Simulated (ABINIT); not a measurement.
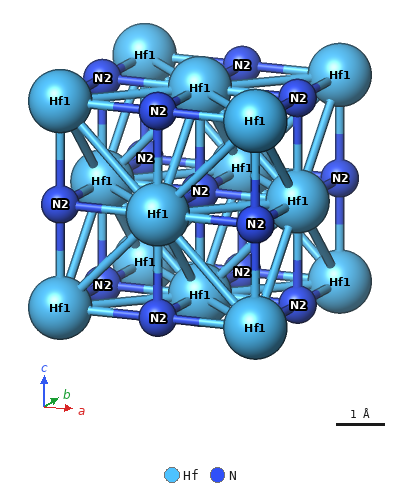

Figure 1. The structure as given in the input (ball-and-stick view of the cell 4 times as large as that of the calculation, set on its symmetry axes, seen slightly off an axis; atoms are numbered from 1 in the order of the input). An atom can appear more than once, as a periodic image. Near neighbours in the periodic cell (some may lie outside the picture): Hf has 12 Hf at 3.15 Å and 6 N at 2.22 Å; N has 6 Hf at 2.22 Å.

# Elastic calculation, with input and output: HfN (part 1 of 2)

The run: elastic calculation of HfN (2 atoms in the cell). Method and program: Kohn-Sham DFT of a periodic cell, LDA, PseudoDojo NC SR LDA v0.4.1 standard, no spin polarisation (ABINIT 10.8.3).

The structure derives from an entry of the Crystallography Open Database.

**Input**
```
# Datasets
ndtset 2

# Pseudopotentials
pp_dirpath "./"
pseudos "Hf.upf, N.upf"

# Structure
acell 3.1452914032 3.1452914032 3.1452914032 Angstrom
rprim
     0.0000000000     0.7071067812     0.7071067812
     0.7071067812     0.0000000000     0.7071067812
     0.7071067812     0.7071067812     0.0000000000
ntypat 2
znucl 72 7
natom 2
typat 1 2
chkprim 0
chksymtnons 0
tolsym 1.0e-6
xred
            0.0            0.0            0.0
            1/2            1/2            1/2

# Plane-wave basis
ecut 42.0
ecutsm 0.5

# k points
ngkpt 6 6 6
nshiftk 4
shiftk
     0.5000000000     0.5000000000     0.5000000000
     0.5000000000     0.0000000000     0.0000000000
     0.0000000000     0.5000000000     0.0000000000
     0.0000000000     0.0000000000     0.5000000000

# Exchange and correlation
ixc 7

# Bands and occupations
nband 17
occopt 3
tsmear 0.05 eV

# SCF cycle
nstep 80

# Output
prteig 0
prtebands 0
prtwf 0
prtden 0
prtpot 0

# Dataset 1: ground state
kptopt1 1
tolvrs1 1.0e-15
prtwf1 1
tolwfr1 1.0e-14
nbdbuf1 4
nline1 6

# Dataset 2: response at q = 0 to atomic displacements, strain
rfphon2 1
rfstrs2 3
rfatpol2 1 2
rfdir2 1 1 1
getwfk2 1
kptopt2 2
nqpt2 1
qpt2 0.0 0.0 0.0
tolvrs2 1.0e-10
```

**File mrgddb.in**
```
merged_DDB
HfN
2
runo_DS1_DDB
runo_DS2_DDB
```

**File anaddb.abi**
```
ddb_filepath "merged_DDB"
output_file "anaddb.abo"
outdata_prefix "ana"
asr 1
chneut 0
dipdip 0
dieflag 0
enunit 0
elaflag 3
instrflag 1
eivec 1
nph1l 1
qph1l 0.0 0.0 0.0 1.0
```

Command:
```bash
mpirun --bind-to none -np 4 abinit run.abi > log 2>&1
mrgddb < mrgddb.in > mrgddb.log 2>&1
anaddb anaddb.abi > anaddb.log 2>&1
```

**Output**
```
.Version 10.8.3 of ABINIT
 DATASET    1 : space group Fm -3 m (#225); Bravais cF (face-center cubic)
================================================================================
 Values of the parameters that define the memory need for DATASET  1.
     intxc =       0    ionmov =       0      iscf =       7    lmnmax =       8
     lnmax =       8     mgfft =      36  mpssoang =       4    mqgrid =    3001
     natom =       2  nloc_mem =       1    nspden =       1   nspinor =       1
    nsppol =       1      nsym =      48    n1xccc =    2501    ntypat =       2
    occopt =       3   xclevel =       1
       mpw =        1948          nfft =       46656          nkpt =          28
================================================================================
================================================================================

 DATASET    2 : space group Fm -3 m (#225); Bravais cF (face-center cubic)
================================================================================
 Values of the parameters that define the memory need for DATASET  2 (RF).
     intxc =       0      iscf =       7    lmnmax =       8     lnmax =       8
     mgfft =      36  mpssoang =       4    mqgrid =    3001     natom =       2
  nloc_mem =       1    nspden =       1   nspinor =       1    nsppol =       1
      nsym =      48    n1xccc =    2501    ntypat =       2    occopt =       3
   xclevel =       1
      nfft =       46656          nkpt =         432
================================================================================
================================================================================

--------------------------------------------------------------------------------
------------- Echo of variables that govern the present computation ------------
--------------------------------------------------------------------------------
 -outvars: echo values of preprocessed input variables --------
            acell      5.9437393382E+00  5.9437393382E+00  5.9437393382E+00 Bohr
              amu      1.78490000E+02  1.40067400E+01
          chkprim           0
      chksymtnons           0
             ecut      4.20000000E+01 Hartree
           ecutsm      5.00000000E-01 Hartree
           getwfk1          0
           getwfk2          1
              ixc           7
           jdtset        1    2
                       outvar_i_n : Printing only first  50 k-points.
           kptopt1          1
           kptopt2          2
         kptrlatt        6   -6    6     -6    6    6     -6   -6    6
          kptrlen      5.04343007E+01
            natom           2
            nband1         17
            nband2         17
           nbdbuf1          4
           nbdbuf2          2
           ndtset           2
            ngfft          36      36      36
             nkpt1         28
             nkpt2        432
            nline1          6
            nline2          4
             nqpt1          0
             nqpt2          1
            nstep          80
             nsym          48
           ntypat           2
                       prtocc : prtvol=0, do not print more k-points.
           occopt           3
        optdriver1          0
        optdriver2          1
           prtden           0
        prtebands           0
           prteig           0
            prtwf1          1
            prtwf2          0
           rfphon1          0
           rfphon2          1
           rfstrs1          0
           rfstrs2          3
            rprim      0.0000000000E+00  7.0710678120E-01  7.0710678120E-01
                       7.0710678120E-01  0.0000000000E+00  7.0710678120E-01
                       7.0710678120E-01  7.0710678120E-01  0.0000000000E+00
           shiftk      5.00000000E-01  5.00000000E-01  5.00000000E-01
          spgroup         225
           tolsym      1.00000000E-06
           tolvrs1     1.00000000E-15
           tolvrs2     1.00000000E-10
           tolwfr1     1.00000000E-14
           tolwfr2     0.00000000E+00
           tsmear      1.83746611E-03 Hartree
            typat      1  2
                       outvars : Printing only first  50 k-points.
           xangst      0.0000000000E+00  0.0000000000E+00  0.0000000000E+00
                       2.2240568801E+00  2.2240568801E+00  2.2240568801E+00
            xcart      0.0000000000E+00  0.0000000000E+00  0.0000000000E+00
                       4.2028583917E+00  4.2028583917E+00  4.2028583917E+00
             xred      0.0000000000E+00  0.0000000000E+00  0.0000000000E+00
                       5.0000000000E-01  5.0000000000E-01  5.0000000000E-01
            znucl       72.00000    7.00000

================================================================================

 chkinp: Checking input parameters for consistency, jdtset=   1.

 chkinp: Checking input parameters for consistency, jdtset=   2.

================================================================================
== DATASET  1 ==================================================================

--- !DatasetInfo
iteration_state: {dtset: 1, }
dimensions: {natom: 2, nkpt: 28, mband: 17, nsppol: 1, nspinor: 1, nspden: 1, mpw: 1948, }
cutoff_energies: {ecut:  42.0, pawecutdg:  -1.0, }
electrons: {nelect:   1.70000000E+01, charge:   0.00000000E+00, occopt:   3.00000000E+00, tsmear:   1.83746611E-03, }
meta: {optdriver: 0, ionmov: 0, optcell: 0, iscf: 7, paral_kgb: 0, }
...

 Exchange-correlation functional for the present dataset will be:
  LDA: Perdew-Wang 92 LSD fit to Ceperley-Alder data - ixc=7
  J.P.Perdew and Y.Wang, PRB 45, 13244 (1992)

 Real(R)+Recip(G) space primitive vectors, cartesian coordinates (Bohr,Bohr^-1):
 R(1)=  0.0000000  4.2028584  4.2028584  G(1)= -0.1189667  0.1189667  0.1189667
 R(2)=  4.2028584  0.0000000  4.2028584  G(2)=  0.1189667 -0.1189667  0.1189667
 R(3)=  4.2028584  4.2028584  0.0000000  G(3)=  0.1189667  0.1189667 -0.1189667
 Unit cell volume ucvol=  1.4847874E+02 bohr^3
 Angles (23,13,12)=  6.00000000E+01  6.00000000E+01  6.00000000E+01 degrees

 getcut: wavevector=  0.0000  0.0000  0.0000  ngfft=  36  36  36
         ecut(hartree)=     42.000   => boxcut(ratio)=   2.07612

--- Pseudopotential description ------------------------------------------------
- pspini: atom type   1  psp file is ./Hf.upf
  72.00000  12.00000  180309                  znucl, zion, pspdat
12 -1012 3 -1 1618                            pspcod,pspxc,lmax,lloc,mmax
     nproj     2     2     2     2

- pspini: atom type   2  psp file is ./N.upf
   7.00000   5.00000  180309                  znucl, zion, pspdat
12 -1012 1 -1 1058                            pspcod,pspxc,lmax,lloc,mmax
     nproj     2     2     0     0

   4.63184929E+02                                ecore*ucvol(ha*bohr**3)
--------------------------------------------------------------------------------

================================================================================

--- !BeginCycle
iteration_state: {dtset: 1, }
solver: {iscf: 7, nstep: 80, nline: 6, wfoptalg: 0, }
tolerances: {tolwfr: 1.00E-14, tolvrs: 1.00E-15, }
...

     iter   Etot(hartree)      deltaE(h)  residm     vres2
 ETOT  1  -66.782676739337    -6.678E+01 5.223E-02 8.333E+02
 ETOT  2  -66.676062133177     1.066E-01 9.327E-06 1.419E+03
 ETOT  3  -66.962496585857    -2.864E-01 5.782E-03 5.202E+00
 ETOT  4  -66.963513221247    -1.017E-03 2.379E-05 2.486E-01
 ETOT  5  -66.963559957901    -4.674E-05 4.997E-07 3.772E-02
 ETOT  6  -66.963566808913    -6.851E-06 1.272E-07 2.824E-04
 ETOT  7  -66.963566864616    -5.570E-08 3.712E-09 5.699E-05
 ETOT  8  -66.963566879644    -1.503E-08 3.694E-10 1.731E-08
 ETOT  9  -66.963566879646    -2.117E-12 5.077E-14 8.505E-10
 ETOT 10  -66.963566879646    -3.553E-13 8.363E-15 4.248E-12
 ETOT 11  -66.963566879645     1.265E-12 8.421E-15 1.838E-13
 ETOT 12  -66.963566879647    -1.819E-12 8.484E-15 8.589E-16

 At SCF step   12  max residual=  8.48E-15 < tolwfr=  1.00E-14 AND vres2   =  8.59E-16 < tolvrs=  1.00E-15 =>converged.

 Cartesian components of stress tensor (hartree/bohr^3)
  sigma(1 1)=  1.21923059E-05  sigma(3 2)=  0.00000000E+00
  sigma(2 2)=  1.21923059E-05  sigma(3 1)=  0.00000000E+00
  sigma(3 3)=  1.21923059E-05  sigma(2 1)=  0.00000000E+00

--- !ResultsGS
iteration_state: {dtset: 1, }
comment   : Summary of ground state results
lattice_vectors:
- [  0.0000000,   4.2028584,   4.2028584, ]
- [  4.2028584,   0.0000000,   4.2028584, ]
- [  4.2028584,   4.2028584,   0.0000000, ]
lattice_lengths: [   5.94374,    5.94374,    5.94374, ]
lattice_angles: [ 60.000,  60.000,  60.000, ] # degrees, (23, 13, 12)
lattice_volume:   1.4847874E+02
convergence: {deltae: -1.819E-12, res2:  8.589E-16, residm:  8.484E-15, diffor: null, }
etotal    :  -6.69635669E+01
entropy   :   0.00000000E+00
fermie    :   5.30842889E-01
cartesian_stress_tensor: # hartree/bohr^3
- [  1.21923059E-05,   0.00000000E+00,   0.00000000E+00, ]
- [  0.00000000E+00,   1.21923059E-05,   0.00000000E+00, ]
- [  0.00000000E+00,   0.00000000E+00,   1.21923059E-05, ]
pressure_GPa:  -3.5871E-01
xred      :
- [  0.0000E+00,   0.0000E+00,   0.0000E+00, Hf]
- [  5.0000E-01,   5.0000E-01,   5.0000E-01,  N]
cartesian_forces: # hartree/bohr
- [ -0.00000000E+00,  -0.00000000E+00,  -0.00000000E+00, ]
- [ -0.00000000E+00,  -0.00000000E+00,  -0.00000000E+00, ]
force_length_stats: {min:   0.00000000E+00, max:   0.00000000E+00, mean:   0.00000000E+00, }
...

 Integrated electronic density in atomic spheres:
 ------------------------------------------------
 Atom  Sphere_radius  Integrated_density
    1        2.00000          8.50381522
    2        2.00000          5.28633911
================================================================================

 ----iterations are completed or convergence reached----

 Mean square residual over all n,k,spin=   22.371E-16; max=  84.844E-16
 reduced coordinates (array xred) for    2 atoms
       0.000000000000      0.000000000000      0.000000000000
       0.500000000000      0.500000000000      0.500000000000
 rms dE/dt=  0.0000E+00; max dE/dt=  0.0000E+00; dE/dt below (all hartree)
    1       0.000000000000      0.000000000000      0.000000000000
    2       0.000000000000      0.000000000000      0.000000000000

 cartesian coordinates (angstrom) at end:
    1      0.00000000000000     0.00000000000000     0.00000000000000
    2      2.22405688005278     2.22405688005278     2.22405688005278

 cartesian forces (hartree/bohr) at end:
    1     -0.00000000000000    -0.00000000000000    -0.00000000000000
    2     -0.00000000000000    -0.00000000000000    -0.00000000000000
 frms,max,avg= 0.0000000E+00 0.0000000E+00   0.000E+00  0.000E+00  0.000E+00 h/b

 cartesian forces (eV/Angstrom) at end:
    1     -0.00000000000000    -0.00000000000000    -0.00000000000000
    2     -0.00000000000000    -0.00000000000000    -0.00000000000000
 frms,max,avg= 0.0000000E+00 0.0000000E+00   0.000E+00  0.000E+00  0.000E+00 e/A
 length scales=  5.943739338220  5.943739338220  5.943739338220 bohr
              =  3.145291403200  3.145291403200  3.145291403200 angstroms
 Fermi (or HOMO) energy (hartree) =   0.53084   Average Vxc (hartree)=  -0.50763
 Eigenvalues (hartree) for nkpt=  28  k points:
 kpt#   1, nband= 17, wtk=  0.02778, kpt= -0.0833 -0.1667  0.0000 (reduced coord)
  -1.77186   -0.61947   -0.61224   -0.61160   -0.09901    0.32953    0.37779    0.38327
   0.49386    0.55535    0.55783    0.62880    0.63659    0.71212    0.95089    1.27571
   1.30292
      occupation numbers for kpt#   1
   2.00000    2.00000    2.00000    2.00000    2.00000    2.00000    2.00000    2.00000
   2.00000    0.00000    0.00000    0.00000    0.00000    0.00000    0.00000    0.00000
   0.00000
 prteigrs : prtvol=0 or 1, do not print more k-points.

--- !EnergyTerms
iteration_state     : {dtset: 1, }
comment             : Components of total free energy in Hartree
kinetic             :  2.18458742182873E+01
hartree             :  6.53707779908520E+00
xc                  : -1.73197706815530E+01
Ewald energy        : -5.38686741436849E+01
psp_core            :  3.11953707959334E+00
local_psp           : -2.87488506733526E+01
non_local_psp       :  1.47146834261075E+00
internal            : -6.69633380590139E+01
'-kT*entropy'       : -2.28820632973379E-04
total_energy        : -6.69635668796468E+01
total_energy_eV     : -1.82217148277065E+03
band_energy         : -5.08676623198628E+00
...

 Cartesian components of stress tensor (hartree/bohr^3)
  sigma(1 1)=  1.21923059E-05  sigma(3 2)=  0.00000000E+00
  sigma(2 2)=  1.21923059E-05  sigma(3 1)=  0.00000000E+00
  sigma(3 3)=  1.21923059E-05  sigma(2 1)=  0.00000000E+00

-Cartesian components of stress tensor (GPa)         [Pressure= -3.5871E-01 GPa]
- sigma(1 1)=  3.58710025E-01  sigma(3 2)=  0.00000000E+00
- sigma(2 2)=  3.58710025E-01  sigma(3 1)=  0.00000000E+00
- sigma(3 3)=  3.58710025E-01  sigma(2 1)=  0.00000000E+00

================================================================================
== DATASET  2 ==================================================================

--- !DatasetInfo
iteration_state: {dtset: 2, }
dimensions: {natom: 2, nkpt: 432, mband: 17, nsppol: 1, nspinor: 1, nspden: 1, mpw: 1948, }
cutoff_energies: {ecut:  42.0, pawecutdg:  -1.0, }
electrons: {nelect:   1.70000000E+01, charge:   0.00000000E+00, occopt:   3.00000000E+00, tsmear:   1.83746611E-03, }
meta: {optdriver: 1, rfphon: 1, rfstrs: 3, }
...

 mkfilename : getwfk/=0, take file _WFK from output of DATASET   1.

 Exchange-correlation functional for the present dataset will be:
  LDA: Perdew-Wang 92 LSD fit to Ceperley-Alder data - ixc=7
  J.P.Perdew and Y.Wang, PRB 45, 13244 (1992)

 Real(R)+Recip(G) space primitive vectors, cartesian coordinates (Bohr,Bohr^-1):
 R(1)=  0.0000000  4.2028584  4.2028584  G(1)= -0.1189667  0.1189667  0.1189667
 R(2)=  4.2028584  0.0000000  4.2028584  G(2)=  0.1189667 -0.1189667  0.1189667
 R(3)=  4.2028584  4.2028584  0.0000000  G(3)=  0.1189667  0.1189667 -0.1189667
 Unit cell volume ucvol=  1.4847874E+02 bohr^3
 Angles (23,13,12)=  6.00000000E+01  6.00000000E+01  6.00000000E+01 degrees
 setup1 : take into account q-point for computing boxcut.

 getcut: wavevector=  0.0000  0.0000  0.0000  ngfft=  36  36  36
         ecut(hartree)=     42.000   => boxcut(ratio)=   2.07612
--------------------------------------------------------------------------------

 symkchk : k-point set has full space-group symmetry.

 ==>  initialize data related to q vector <==

 The list of irreducible perturbations for this q vector is:
    1)    idir= 1    ipert=   1
    2)    idir= 1    ipert=   2
    3)    idir= 1    ipert=   5
    4)    idir= 2    ipert=   5
    5)    idir= 3    ipert=   5
    6)    idir= 1    ipert=   6
    7)    idir= 2    ipert=   6
    8)    idir= 3    ipert=   6

================================================================================

 The perturbation idir=   2  ipert=   1 is
 symmetric of a previously calculated perturbation.
 So, its SCF calculation is not needed.
```

A run of the LDA elastic-constant calculation behind this (2 atoms in its input) took 3 min of wall time on 4 MPI ranks of Arm Neoverse V2. The host was shared, so the time is rough.
